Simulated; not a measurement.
# The cluster C4H5+: single points with varied inputs

Aim: run the cluster C4H5+ under a spread of inputs, and see what each costs and gives.

Program: an electronic-structure code, Gaussian basis. Level of theory: the settings change from run to run. These are calculated values, not measurements.

1 further run of the same task is left out (set aside as unsound or not needed). Runs told in other sessions of the task aren't counted.

## 1. The molecule

The geometry comes from an earlier relaxation with PBE-D4/def2-SVP; it is a stationary point, not always the lowest conformer.

9 atoms, charge 1, spin multiplicity 1.

Atoms are counted from 1 here; the program's logs count them from 0.

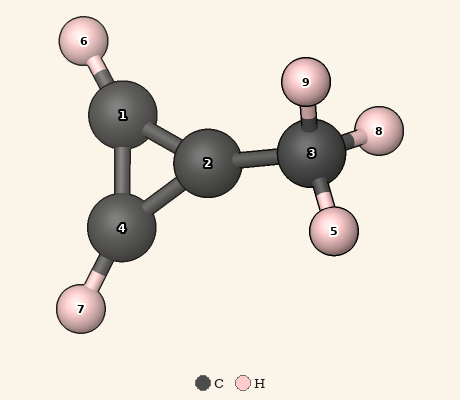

The geometry (carbon dark grey, hydrogen pink); atoms are numbered from 1 in the order of the file.

## 2. B2PLYP/6-31++G**

This run has atoms shaken by 0.03 Å, finite nuclei, the search for lower states set to off.

in.yaml

```yaml
crystal:
  periodic: [false, false, false]
  atoms:
    - {symbol: C, position_ang: [-1.342192, 0.294172, -0.471990]}
    - {symbol: C, position_ang: [-0.034059, -0.036508, -0.060512]}
    - {symbol: C, position_ang: [1.128008, 0.199141, 0.659515]}
    - {symbol: C, position_ang: [-0.854607, -0.877606, -0.866878]}
    - {symbol: H, position_ang: [1.814453, -0.638657, 0.754829]}
    - {symbol: H, position_ang: [-2.173862, 1.044452, -0.487725]}
    - {symbol: H, position_ang: [-0.965238, -1.835077, -1.429155]}
    - {symbol: H, position_ang: [1.679508, 1.091604, 0.158239]}
    - {symbol: H, position_ang: [0.912291, 0.590284, 1.678770]}
basis:
  gaussian: {orbitals: "6-31++G**", nuclear_model: gaussian}
total_charge: 1
hamiltonian: {xc: {name: B2PLYP}}
scf: {lower_state_search: off}
```

Run with:

```
> dft run in.yaml --threads 4 --pin off --events-out ev --progress --plain --max-ram 3916MiB
```

The log of the run:

```text
Functional definition: B2PLYP
  name "B2PLYP"
  cite "Grimme, J. Chem. Phys. 124, 034108 (2006) doi:10.1063/1.2148954"
  cite "Becke, Phys. Rev. A 38, 3098 (1988) doi:10.1103/PhysRevA.38.3098"
  cite "Lee, Yang & Parr, Phys. Rev. B 37, 785 (1988) doi:10.1103/PhysRevB.37.785"
  parameter a = 0.53
  parameter c = 0.27
  exchange = (1 - a)*b88_x + a*exact_x
  correlation = (1 - c)*lyp_c + c*(mp2_os + mp2_ss)
these checks for a lower state are left out or cut short: stability, starts, cluster_reference, orbital_swaps, neighbouring_geometries, increment
960 factors; integrals over basis functions are off by at most 8.7e-4 eV
mean field evaluation 1: about -4202.3234 eV, gradient 5.7e1 eV
mean field evaluation 2: about -4202.3310 eV, gradient 5.7e1 eV
mean field evaluation 4: about -4210.3224 eV, gradient 6.2e0 eV
mean field evaluation 8: about -4210.4123 eV, gradient 1.2e-1 eV
mean field evaluation 16: about -4210.4124 eV, gradient 1.7e-5 eV
mean field -4210.41235581 eV, -154.7298001559 hartree, gradient 5.4e-6 eV, S^2 0.000000; 0 other end points of the search recorded, 0 dependent functions left out
4 core orbitals not correlated: weight in the atoms' cores, before any rotation towards them, 1.000 or more for the frozen orbitals, at most 0.000 for the correlated occupied ones
reference -4210.41253087 eV, -154.7298065892 hartree; 10, 10 occupied and 92, 92 virtual orbitals, 960 factors
second order -17.06207264 eV of doubles, -0.00000000 eV of singles
Total energy: -4215.01929048 eV, -154.8991018824 hartree
Checks for a lower state left out: stability, starts, cluster_reference, orbital_swaps, neighbouring_geometries, increment
```

It took 0.6 s on 4 threads of Arm Neoverse V2, shared host.

## 3. r2SCAN/aug-cc-pVDZ

This run has multiplicity 3, a grid of angular degree 47, the search for lower states set to light.

in.yaml

```yaml
crystal:
  periodic: [false, false, false]
  atoms:
    - {symbol: C, position_ang: [-1.372059, 0.323201, -0.450849]}
    - {symbol: C, position_ang: [-0.092916, -0.040505, -0.051088]}
    - {symbol: C, position_ang: [1.137563, 0.253260, 0.670499]}
    - {symbol: C, position_ang: [-0.855487, -0.876226, -0.855272]}
    - {symbol: H, position_ang: [1.818076, -0.615700, 0.717140]}
    - {symbol: H, position_ang: [-2.206569, 1.041102, -0.450577]}
    - {symbol: H, position_ang: [-0.976484, -1.816630, -1.414319]}
    - {symbol: H, position_ang: [1.648483, 1.095335, 0.148978]}
    - {symbol: H, position_ang: [0.899382, 0.636164, 1.685469]}
basis:
  gaussian: {orbitals: aug-cc-pVDZ, final_grid: {core_spheres: 20, valence_spheres: 16, degree: 47}}
total_charge: 1
magnetization: {spin_polarized: true, initial_magnetization: 2}
hamiltonian: {xc: {name: r2SCAN}}
scf: {lower_state_search: light}
output: {forces: true}
```

Launched as before.

The log of the run:

```text
Functional definition: r2SCAN
  name "r2SCAN"
  cite "Furness, Kaplan, Ning, Perdew & Sun, J. Phys. Chem. Lett. 11, 8208 (2020) doi:10.1021/acs.jpclett.0c02405"
  cite "Furness, Kaplan, Ning, Perdew & Sun, J. Phys. Chem. Lett. 11, 9248 (2020) doi:10.1021/acs.jpclett.0c03077"
  parent r2scan
  parameter k0 = 0.174
  parameter k1 = 0.065
  parameter a1 = 4.9479
  exchange = r2scan_x(k0 = k0, k1 = k1, a1 = a1)
  correlation = r2scan_c
1238 factors; their error is unknown
mean field evaluation 1: about -4196.6177 eV, gradient 5.2e1 eV
mean field evaluation 2: about -4181.4361 eV, gradient 7.2e1 eV
mean field evaluation 4: about -4209.6163 eV, gradient 1.8e1 eV
mean field evaluation 8: about -4211.2726 eV, gradient 5.4e0 eV
mean field evaluation 16: about -4211.4638 eV, gradient 2.0e-1 eV
mean field evaluation 32: about -4211.4641 eV, gradient 4.4e-5 eV
mean field evaluation 64: about -4211.3795 eV, gradient 2.3e0 eV
mean field evaluation 96: about -4211.3827 eV, gradient 4.4e-1 eV
mean field -4211.46408187 eV, -154.7684503758 hartree, gradient 1.5e-5 eV, S^2 2.049310; 10 other end points of the search recorded, 0 dependent functions left out
the calculation of the forces begins
reference -4211.46411126 eV, -154.7684514560 hartree; 15, 13 occupied and 122, 124 virtual orbitals, 1238 factors
Total energy: -4211.46411126 eV, -154.7684514560 hartree
Atom 0 at    -1.372059     0.323201    -0.450849 Å, force    -7.583332    -0.718454    -3.959001 eV/Å
Atom 1 at    -0.092916    -0.040505    -0.051088 Å, force     9.512155    -2.776596     3.251681 eV/Å
Atom 2 at     1.137563     0.253260     0.670499 Å, force    -1.885802     1.875294    -1.202881 eV/Å
Atom 3 at    -0.855487    -0.876226    -0.855272 Å, force    -2.088941     2.790757     0.550822 eV/Å
Atom 4 at     1.818076    -0.615700     0.717140 Å, force     0.208117    -0.442272     0.228060 eV/Å
Atom 5 at    -2.206569     1.041102    -0.450577 Å, force     0.646221     0.358609     0.486076 eV/Å
Atom 6 at    -0.976484    -1.816630    -1.414319 Å, force     0.641324    -0.141573     0.226036 eV/Å
Atom 7 at     1.648483     1.095335     0.148978 Å, force     0.359738    -0.361013    -0.010333 eV/Å
Atom 8 at     0.899382     0.636164     1.685469 Å, force     0.190519    -0.584753     0.429539 eV/Å
Dipole moment:     0.039907    -0.147134    -0.046110 e Å
```

It took 24 s on 4 threads of Arm Neoverse V2, shared host.

Largest force 10.429 eV/Å, ⟨S²⟩ 2.049.

## 4. RPBE/def2-SVPD

Set apart from the defaults: D3(BJ) with three-body dispersion, the search for lower states set to light.

Changes to in.yaml since step 3:

```diff
@@ -13,6 +13,5 @@
 basis:
-  gaussian: {orbitals: aug-cc-pVDZ, final_grid: {core_spheres: 20, valence_spheres: 16, degree: 47}}
+  gaussian: {orbitals: def2-SVPD}
 total_charge: 1
-magnetization: {spin_polarized: true, initial_magnetization: 2}
-hamiltonian: {xc: {name: r2SCAN}}
+hamiltonian: {xc: {name: RPBE}, dispersion: d3bjatm}
 scf: {lower_state_search: light}
```

Same command.

The log of the run:

```text
Functional definition: RPBE
  name "RPBE"
  cite "Hammer, Hansen & Nørskov, Phys. Rev. B 59, 7413 (1999) doi:10.1103/PhysRevB.59.7413"
  cite "Perdew, Burke & Ernzerhof, Phys. Rev. Lett. 77, 3865 (1996) doi:10.1103/PhysRevLett.77.3865"
  parameter kappa = 0.804
  parameter beta = 0.06672455060314922
  exchange = rpbe_x(kappa = kappa, mu = beta*pi^2/3)
  correlation = pbe_c(beta = beta)
996 factors; their error is unknown
mean field evaluation 1: about -4206.1335 eV, gradient 6.6e1 eV
mean field evaluation 2: about -4198.3902 eV, gradient 8.3e1 eV
mean field evaluation 4: about -4217.3552 eV, gradient 7.1e0 eV
mean field evaluation 8: about -4217.4694 eV, gradient 1.0e-1 eV
mean field evaluation 16: about -4217.4023 eV, gradient 2.8e-4 eV
mean field -4217.40232044 eV, -154.9866766181 hartree, gradient 3.9e-5 eV, S^2 0.000000; 0 other end points of the search recorded, 0 dependent functions left out
the calculation of the forces begins
reference -4217.40235306 eV, -154.9866778171 hartree; 14, 14 occupied and 106, 106 virtual orbitals, 996 factors
Total energy: -4218.18421074 eV, -155.0154105566 hartree
Atom 0 at    -1.372059     0.323201    -0.450849 Å, force    -0.189635     0.209434     0.020669 eV/Å
Atom 1 at    -0.092916    -0.040505    -0.051088 Å, force     0.031706    -0.026901     0.014261 eV/Å
Atom 2 at     1.137563     0.253260     0.670499 Å, force     0.168960     0.079341     0.106066 eV/Å
Atom 3 at    -0.855487    -0.876226    -0.855272 Å, force    -0.013460    -0.236884    -0.134756 eV/Å
Atom 4 at     1.818076    -0.615700     0.717140 Å, force    -0.058454     0.037286    -0.013205 eV/Å
Atom 5 at    -2.206569     1.041102    -0.450577 Å, force     0.076760    -0.068613    -0.000544 eV/Å
Atom 6 at    -0.976484    -1.816630    -1.414319 Å, force     0.017126     0.083956     0.051987 eV/Å
Atom 7 at     1.648483     1.095335     0.148978 Å, force    -0.032970    -0.046431     0.013751 eV/Å
Atom 8 at     0.899382     0.636164     1.685469 Å, force    -0.000033    -0.031187    -0.058228 eV/Å
Dipole moment:    -0.206889    -0.019871    -0.124697 e Å
```

Run time: 0.7 s. Hardware: 4 threads of Arm Neoverse V2, shared host.

Largest force 0.283 eV/Å.

## 5. B3LYP/def2-TZVP

Options: a point charge of 2.00 e beside it.

Changes to in.yaml since step 4:

```diff
@@ -13,6 +13,6 @@
 basis:
-  gaussian: {orbitals: def2-SVPD}
+  gaussian: {orbitals: def2-TZVP, point_charges: [{charge: 2.00, position_ang: [4.839, -0.921, 0.647]}]}
 total_charge: 1
-hamiltonian: {xc: {name: RPBE}, dispersion: d3bjatm}
-scf: {lower_state_search: light}
+hamiltonian: {xc: {name: B3LYP}}
+scf: {omitted_lower_state_checks: [starts]}
 output: {forces: true}
```

The command is unchanged.

The log of the run:

```text
Functional definition: B3LYP
  name "B3LYP"
  cite "Stephens, Devlin, Chabalowski & Frisch, J. Phys. Chem. 98, 11623 (1994) doi:10.1021/j100096a001"
  cite "Becke, Phys. Rev. A 38, 3098 (1988) doi:10.1103/PhysRevA.38.3098"
  cite "Lee, Yang & Parr, Phys. Rev. B 37, 785 (1988) doi:10.1103/PhysRevB.37.785"
  cite "Vosko, Wilk & Nusair, Can. J. Phys. 58, 1200 (1980) doi:10.1139/p80-159"
  parameter a0 = 0.2
  parameter ax = 0.72
  parameter ac = 0.81
  exchange = (1 - a0 - ax)*slater_x + ax*b88_x + a0*exact_x
  correlation = (1 - ac)*vwn_rpa_c + ac*lyp_c
these checks for a lower state are left out or cut short: starts
940 factors; their error is unknown
mean field evaluation 1: about -4204.2116 eV, gradient 7.2e1 eV
mean field evaluation 2: about -4200.1233 eV, gradient 7.9e1 eV
mean field evaluation 4: about -4216.2071 eV, gradient 6.2e0 eV
mean field evaluation 8: about -4216.2901 eV, gradient 8.2e-2 eV
mean field evaluation 16: about -4216.2699 eV, gradient 1.8e-4 eV
mean field -4216.26994237 eV, -154.9450624918 hartree, gradient 2.5e-5 eV, S^2 0.000000; 0 other end points of the search recorded, 0 dependent functions left out
the calculation of the forces begins
reference -4216.27017455 eV, -154.9450710243 hartree; 14, 14 occupied and 140, 140 virtual orbitals, 940 factors
Total energy: -4216.27017455 eV, -154.9450710243 hartree
Atom 0 at    -1.372059     0.323201    -0.450849 Å, force     0.573440    -0.237830     0.164993 eV/Å
Atom 1 at    -0.092916    -0.040505    -0.051088 Å, force    -1.726203    -0.694779    -1.139016 eV/Å
Atom 2 at     1.137563     0.253260     0.670499 Å, force     0.521259     1.012765     0.310667 eV/Å
Atom 3 at    -0.855487    -0.876226    -0.855272 Å, force     0.251338     0.512662     0.417536 eV/Å
Atom 4 at     1.818076    -0.615700     0.717140 Å, force    -0.367604     0.012727     0.057700 eV/Å
Atom 5 at    -2.206569     1.041102    -0.450577 Å, force     0.391907    -0.337754     0.005532 eV/Å
Atom 6 at    -0.976484    -1.816630    -1.414319 Å, force    -0.020341     0.500952     0.283820 eV/Å
Atom 7 at     1.648483     1.095335     0.148978 Å, force    -0.383654    -0.308270     0.212378 eV/Å
Atom 8 at     0.899382     0.636164     1.685469 Å, force     0.152561    -0.332173    -0.411691 eV/Å
Dipole moment:    -0.802167     0.071675    -0.263029 e Å
Checks for a lower state left out: starts
```

Wall time 1.2 s (4 threads of Arm Neoverse V2, shared host).

Largest force 2.182 eV/Å.

## 6. The runs in one table

```csv
level,charge,multiplicity,geometry,functions,energy (eV),time
B2PLYP/6-31++G**,1,1,shaken,106,-4215.019,0.6 s
r2SCAN/aug-cc-pVDZ,1,3,relaxed,137,-4211.464,24 s
RPBE/def2-SVPD,1,1,relaxed,120,-4218.184,0.7 s
B3LYP/def2-TZVP,1,1,"relaxed, point charge",154,-4216.270,1.2 s
```

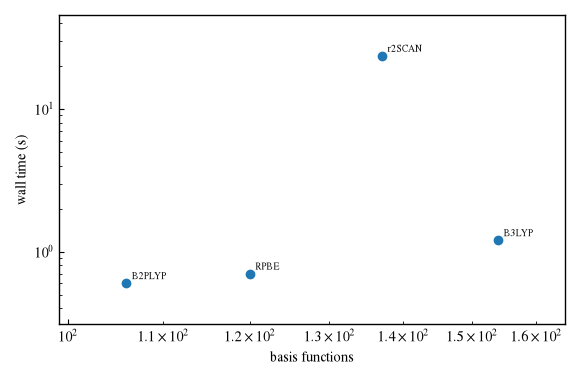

Wall time against the number of basis functions (shared host).

## 7. Outcome

```
quantity                     value
    runs                         4
quickest   B2PLYP/6-31++G**, 0.6 s
 slowest  r2SCAN/aug-cc-pVDZ, 24 s
```

What this shows: The runs differ in state or geometry as well as level, so their energies can't be set against each other. Run time spans a factor of 39, from B2PLYP/6-31++G** to r2SCAN/aug-cc-pVDZ. The jobs differ in tasks and options as well as level. At the PBE-D4/def2-SVP geometry and in the same state, the sound runs without point charges leave forces up to 0.28 eV/Å (RPBE/def2-SVPD).
